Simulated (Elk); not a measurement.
# Pb: 7 runs along one coordinate

System: Pb (Fm-3m, 1 atom in the cell).
Method: Kohn-Sham DFT of a periodic cell, PBEsol, APW+lo converged, no spin polarisation (Elk 11.2.3 (patched build)).

The 7 runs differ only in the geometry, by an even scaling of the cell at fixed fractional positions. The structure derives from an entry of the Crystallography Open Database.

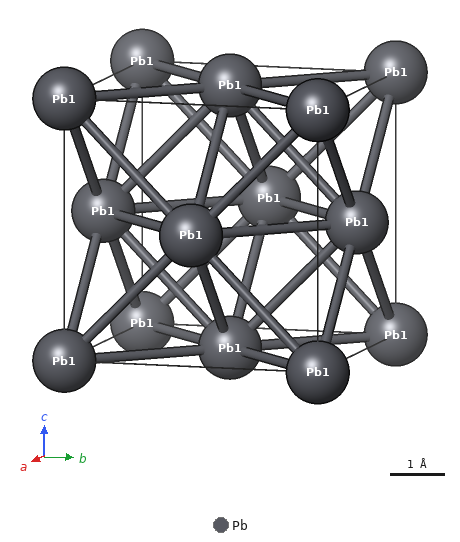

Figure 1. The structure of run 4 (ball-and-stick view of the cell 4 times as large as that of the calculation, set on its symmetry axes, seen slightly off an axis; atoms are numbered from 1 in the order of the input). An atom can appear more than once, as a periodic image.

## The input (elk.in) of run 4
```
tasks
  0

xctype
  22

rgkmax
  10.0

gmaxvr
  20.0

lmaxapw
  10

lmaxo
  8

nrmtscf
  1.5

nxlo
  2

lorbcnd
  .true.

nempty
  8

epspot
  1e-06

epsengy
  1e-05

maxscl
  120

stype
  3

swidth
  0.001837466

tforce
  .true.

sppath
  './'

avec
  0.00000000000 4.67710995297 4.67710995297
  4.67710995297 0.00000000000 4.67710995297
  4.67710995297 4.67710995297 0.00000000000

atoms
  1
  'Pb.in'
  1
  0.0000000000 0.0000000000 0.0000000000   0.000 0.000 0.000

ngridk
  9 9 9
```

## Species file Pb.in of run 4
```
 'Pb'                                       : spsymb
 'lead'                                     : spname
  -82.0000                                  : spzn
   377702.4943                              : spmass
  0.220863E-06    2.8000    53.2955    700    : rminsp, rmt, rmaxsp, nrmt
  24                                        : nstsp
   1   0   1   2.00000  T                   : nsp, lsp, ksp, occsp, spcore
   2   0   1   2.00000  T
   2   1   1   2.00000  T
   2   1   2   4.00000  T
   3   0   1   2.00000  T
   3   1   1   2.00000  T
   3   1   2   4.00000  T
   3   2   2   4.00000  T
   3   2   3   6.00000  T
   4   0   1   2.00000  T
   4   1   1   2.00000  T
   4   1   2   4.00000  T
   4   2   2   4.00000  T
   4   2   3   6.00000  T
   4   3   3   6.00000  T
   4   3   4   8.00000  T
   5   0   1   2.00000  T
   5   1   1   2.00000  T
   5   1   2   4.00000  T
   5   2   2   4.00000  F
   5   2   3   6.00000  F
   6   0   1   2.00000  F
   6   1   1   1.00000  F
   6   1   2   1.00000  F
   1                                        : apword
    0.1500   0  F                           : apwe0, apwdm, apwve
   0                                        : nlx
   5                                        : nlorb
   0   2                                    : lorbl, lorbord
    0.1500   0  F                           : lorbe0, lorbdm, lorbve
    0.1500   1  F
   1   2                                    : lorbl, lorbord
    0.1500   0  F                           : lorbe0, lorbdm, lorbve
    0.1500   1  F
   2   2                                    : lorbl, lorbord
    0.1500   0  F                           : lorbe0, lorbdm, lorbve
    0.1500   1  F
   2   2                                    : lorbl, lorbord
    0.1500   0  F                           : lorbe0, lorbdm, lorbve
   -0.7322   0  T
   0   2                                    : lorbl, lorbord
    0.1500   0  F                           : lorbe0, lorbdm, lorbve
   -0.4439   0  T
```

Command:
```bash
OMP_NUM_THREADS=2 elk
```

Run 2 differs from it as follows:
```diff
-  0.00000000000 4.67710995297 4.67710995297
-  4.67710995297 0.00000000000 4.67710995297
-  4.67710995297 4.67710995297 0.00000000000
+  0.00000000000 4.61389801563 4.61389801563
+  4.61389801563 0.00000000000 4.61389801563
+  4.61389801563 4.61389801563 0.00000000000
```

## Results, with one run withheld

| run | volume per atom (Å³) | free energy per atom, from the lowest run given (meV) |
| --- | --- | --- |
| 1 | 28.503 | 11.82 |
| 2 | 29.110 | ? |
| 3 | 29.716 | 0.00 |
| 4 | 30.323 | 0.39 |
| 5 | 30.929 | 4.18 |
| 6 | 31.535 | 10.99 |
| 7 | 32.142 | 20.52 |

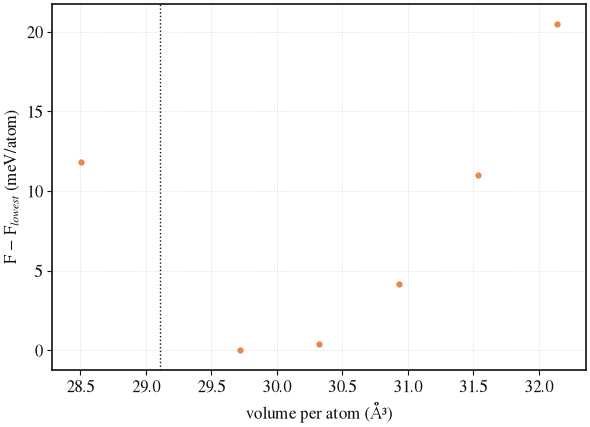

Figure 2. Free energy per atom of the runs given; the dotted line marks run 2.

What should run 2 give?

A cubic polynomial in V^(−2/3) (the Birch–Murnaghan form), fitted to the 6 runs given, misses them by at most 0.03 meV per atom. With x = V^(−2/3) − 0.10247 Å⁻², it reads F = 1.069 − 2262.3 x + 9.3237e+05 x² + 7.5695e+06 x³ (meV per atom). At run 2 it gives 3.64 meV per atom, and the run itself gives 3.66. The fit has its minimum at 29.960 Å³ per atom, where V d²F/dV² gives 49 GPa: the bulk modulus at this level, since symmetry fixes the shape and the positions.

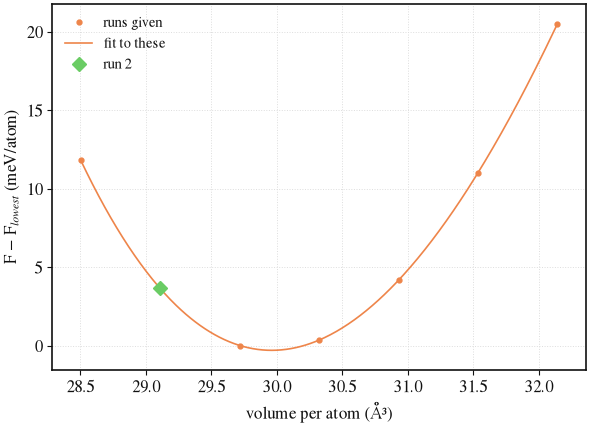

Figure 3. The fit and the withheld run.

## End of the output (run 2)
```
[...]
 exchange                    :     -379.03057351052
 correlation                 :     -5.6599899350219
 electron entropic           :    -0.11458903142600E-03
 total energy                :     -20923.060229272



Charges :
 core                        :    68.00000000
 valence                     :    14.00000000
 interstitial                :    1.639371015
 muffin-tins (core leakage)
  species : 1 (Pb)
   atom 1                    :    80.36062899     (  0.1189989118E-02)
 total in muffin-tins        :    80.36062899
 total calculated charge     :    81.99886465
 total charge                :    82.00000000
 error                       :   0.1135351779E-02

┌──────────────────────────────┐
│ Self-consistent loop stopped │
└──────────────────────────────┘

Warning : core states of species 1 leak from the muffin-tin :   0.1189989118E-02

Wrote STATE.OUT

Warning : forces can be off the total's slope at a low rgkmax or by a GGA

Forces :
 species :    1 (Pb)
  atom :    1
   Hellmann-Feynman          :     0.00000000    0.00000000   -0.00000000
   IBS                       :    -0.00000000   -0.00000000    0.00000000
   total force               :     0.00000000    0.00000000    0.00000000
   total magnitude           :     0.00000000
```

Warnings of the run: core states of species 1 leak from the muffin-tin; forces can be off the total's slope: 2 to 8 per cent in diamond at rgkmax 7 and under, 4e-4 Ha/bohr in iron by PBE: check them with a larger rgkmax. Spin–orbit coupling is left out, which matters for Pb.

Cost: 7 timed runs behind this (PBEsol equation of state) took 11 to 12 s of wall time each (median 11 s), on 2 threads of Arm Neoverse V2. The hosts were shared with other jobs.
